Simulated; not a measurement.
# LiNbO2: the cell at several levels of theory

Cell and atoms of LiNbO2 (database structure) are relaxed in turn with PBE and r2SCAN.

The runs shown are made with an electronic-structure code. PAW datasets, plane waves, zero pressure. No spin polarisation and no zero-point or thermal motion.

## (1) The cell

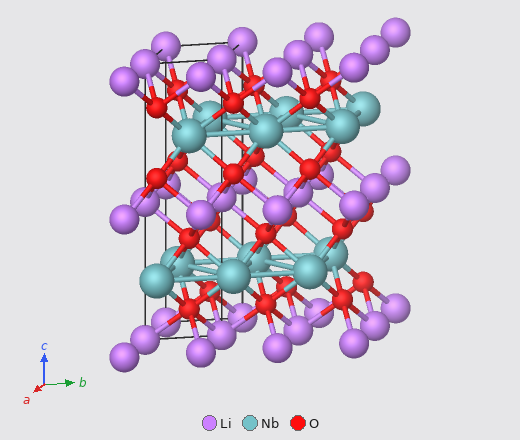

The structure, slightly off an axis: lithium purple, niobium teal, oxygen red. 2×3×1 cells are drawn.

The structure in full:

```
Li Nb O
1.0
     2.92178    0.00000    0.00000
    -1.46089    2.53034    0.00000
     0.00000    0.00000   10.45103
Li Nb O
2 2 4
Cartesian
  0.0000 0.0000 0.0000
  0.0000 0.0000 5.2255
  0.0000 1.6869 7.8383
  1.4609 0.8434 2.6128
  0.0000 1.6869 1.2732
  0.0000 1.6869 3.9523
  1.4609 0.8434 6.4987
  1.4609 0.8434 9.1778
```

## (2) Relaxing with PBE

The input, input.yaml:

```yaml
crystal:
  lattice:
    - [2.9217847386, 0.0, 0.0]
    - [-1.4608923693, 2.530339808, 0.0]
    - [0.0, 0.0, 10.45103486]
  atoms:
    - { symbol: Li, position: [0.0, 0.0, 0.0] }
    - { symbol: Li, position: [0.0, 0.0, 0.5] }
    - { symbol: Nb, position: [0.33333333, 0.66666667, 0.75] }
    - { symbol: Nb, position: [0.66666667, 0.33333333, 0.25] }
    - { symbol: O, position: [0.33333333, 0.66666667, 0.12182659] }
    - { symbol: O, position: [0.33333333, 0.66666667, 0.37817341] }
    - { symbol: O, position: [0.66666667, 0.33333333, 0.62182659] }
    - { symbol: O, position: [0.66666667, 0.33333333, 0.87817341] }
kpoints:
  mp_grid: { grid: [12, 12, 2] }
hamiltonian:
  xc: pbe
scf:
  occupations: { method: fermi_dirac, width: 0.02 }
relax:
  f_tol: 0.005
  cell: {}
```

Run with:

```
> dft run input.yaml --threads 4 --pin off --max-ram 5529MiB --backend cpu --events-out ev --progress --plain --runs-dir out
```

The program printed (excerpt; [...] marks lines left out):

```text
Warning: RAYON_NUM_THREADS=4 ignored (pool sized by the plan → 4); use --threads N
[...]
Pseudopotentials: kind: paw
Pseudopotential: Li, paw, valence charge 3, recommended cutoff 420 eV (normal), Li.paw
Pseudopotential: Nb, paw, valence charge 13, recommended cutoff 420 eV (normal), Nb.paw
Pseudopotential: O, paw, valence charge 6, recommended cutoff 420 eV (normal), O.paw
Functional definition: PBE
[...]
Crystal: 8 atoms, lattice volume = 77.266 Å³
Basis set: ecut = 420 eV, 1499 PW (Γ), exchange–correlation on 40×40×144 points (8 copies of the dense FFT grid, shifted against one another)
Bands: 36, of which v1, the nominal top of the filled ones, is band 28 counted from 1 (27 counted from 0)
Symmetry: 24 space group operations
Space group: P63/mmc (ITA 194), of the structure as read, at distance tolerance 4.3e-5 Å
k-points: 38 of 288
[...]
SCF iter   1: F=—  HF=-11792.921295 eV  |F-HF|=—  |Δ(HF+E_count)|=         —  Δρ=9.27e-3  dr2=3.89e-2  ethr=1.77e-3  ⟨swp⟩=6.7  Hψ=6064  notcnv=0
[...]
relax step   1: F+E_penalty+E_count = -11792.92034635 eV  Δ(F+E_penalty+E_count) = +0.000e0 eV  max|allowed force component| = 3.138e-1 eV/Å  Δτ_max = 0.0000 Å  P = -0.704 GPa  Ω = 77.266 Å³  (6 SCF iters, dr2 threshold 1.00e-7 eV, accepted)
[...]
  atom   3  Nb    -0.00000000     0.00000000     0.00000000
  atom   4  Nb     0.00000000    -0.00000000    -0.00000000
  atom   5  O     -0.00000000    -0.00000000    -0.00003324
  atom   6  O      0.00000000    -0.00000000     0.00003324
  atom   7  O     -0.00000000     0.00000000    -0.00003324
  atom   8  O      0.00000000     0.00000000     0.00003324
[...]
--- Stress (GPa, compression-positive) ---
        0.002891      -0.000000       0.000000
       -0.000000       0.002891      -0.000000
        0.000000      -0.000000       0.006408
  P = ⅓ Tr σ = 0.0041 GPa (0.041 kbar)
--- Relaxed structure (5 steps of the walk, 5 accepted, 2 SCFs on fresh bases) ---
  F+E_penalty+E_count = -11792.93282464 eV   max|allowed force component| = 3.324e-5 eV/Å   (the final SCF, on the basis selected at the relaxed cell)
  cell:  # Å, volume = 77.7797 Å³
    - [2.9202854203151305, 0.0, 3.082738599572244e-34]
    - [-1.4601427101575652, 2.52904136029422, 3.358760761981355e-19]
    - [1.1026756400933406e-33, 1.3872652874039386e-18, 10.53137007358372]
  atoms:
    - { symbol: Li, position: [-4.196872536857577e-34, -3.559148073549604e-35, -2.593528265404482e-21] }
    - { symbol: Li, position: [-4.092601131822876e-34, 4.81482486096809e-35, 0.5] }
    - { symbol: Nb, position: [0.33333333333333337, 0.6666666666666667, 0.75] }
    - { symbol: Nb, position: [0.6666666666666667, 0.33333333333333337, 0.25] }
    - { symbol: O, position: [0.33333333333333337, 0.6666666666666667, 0.12380285310056696] }
    - { symbol: O, position: [0.33333333333333337, 0.6666666666666667, 0.37619714689943295] }
    - { symbol: O, position: [0.6666666666666667, 0.33333333333333337, 0.6238028531005668] }
    - { symbol: O, position: [0.6666666666666667, 0.33333333333333337, 0.8761971468994328] }
```

It took 9.7 s on 4 threads of Arm Neoverse V1, shared host; peak memory 0.45 GiB.

Ionic steps:

| step | energy change (meV/atom) | largest force (eV/Å) | pressure (GPa) | volume (Å³/atom) |
| --- | --- | --- | --- | --- |
| 1 | 0.0 | 0.3138 | -0.70 | 9.658 |
| 2 | -1.3 | 0.0339 | 0.73 | 9.667 |
| 3 | -1.2 | 0.0409 | -0.11 | 9.726 |
| 4 | -1.3 | 0.0011 | 0.00 | 9.719 |
| 5 | -1.6 | 0.0010 | 0.05 | 9.719 |
| 6 | -1.5 | 0.0000 | 0.00 | 9.722 |
| 7 | -1.6 | 0.0000 | 0.00 | 9.722 |

Step 5 solves the same cell on a plane-wave basis chosen anew, so the energy can jump there without a move.

The table lists every geometry solved, with passes on a fresh basis, whose energies don't compare exactly with the rows above.

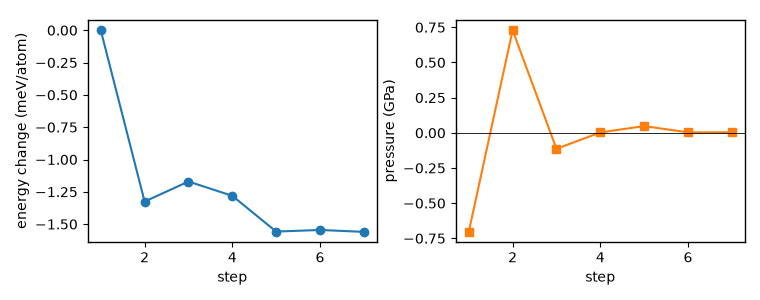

How energy and pressure fell into place.

```
                         before     after   change
                a (Å)     2.922     2.920  -0.05 %
                c (Å)    10.451    10.531  +0.77 %
     volume (Å³/atom)     9.658     9.722  +0.67 %
shortest distance (Å)     2.113     2.131  +0.85 %
          space group  P6_3/mmc  P6_3/mmc     same
```

(Part 1 of 2 ends here.)
